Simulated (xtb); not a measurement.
System: Si₃S, space group P-6m2 (No. 187) (cell built by us, not taken from a database).

Structure:
```
Si S
1.0
     2.94485    0.00000    0.00000
    -1.47243    2.55032    0.00000
     0.00000    0.00000    7.45856
Si S
3 1
Direct
  0.00000 0.00000 0.69888
  0.00000 0.00000 0.30112
  0.33333 0.66667 0.00000
  0.33333 0.66667 0.50000
```

Method: interatomic potential or force field; energies at scaled volumes of the given cell, shape and fractions fixed, counted from the fit's minimum, third-order Birch-Murnaghan fit (xtb 6.7.1).

| setting | value |
| --- | --- |
| method | GFN-FF |
| potentials | GFN FF |

What does the calculation give for the energy against volume? The volume takes the values 13.16, 13.44, 13.72, 14.00, 14.28, 14.56, 14.84 Å³/atom.

A third-order Birch–Murnaghan fit gives V0 = 13.70 Å³/atom, B0 = 261 GPa and B′ = 4.9. The energy is 18.09 meV/atom at volume 13.16 Å³/atom and 66.85 meV/atom at 14.84 Å³/atom; the lowest computed point is at volume 13.72 Å³/atom (−0.05 meV/atom).

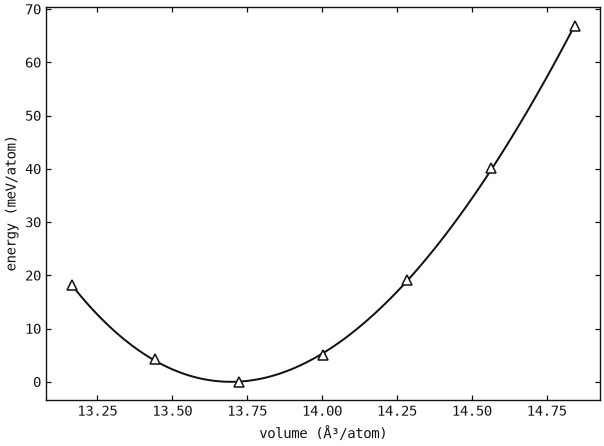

Keep in mind: periodic GFN-FF energy per atom depends on the supercell; shape and atomic fractions are frozen while scaling, which makes layered, chain and framework solids too stiff.

The xtb run behind this needed 0.54 s (wall time) on one thread of Arm Neoverse N1. Command: `xtb POSCAR --gfnff --grad`. The host was shared, so the time is rough.
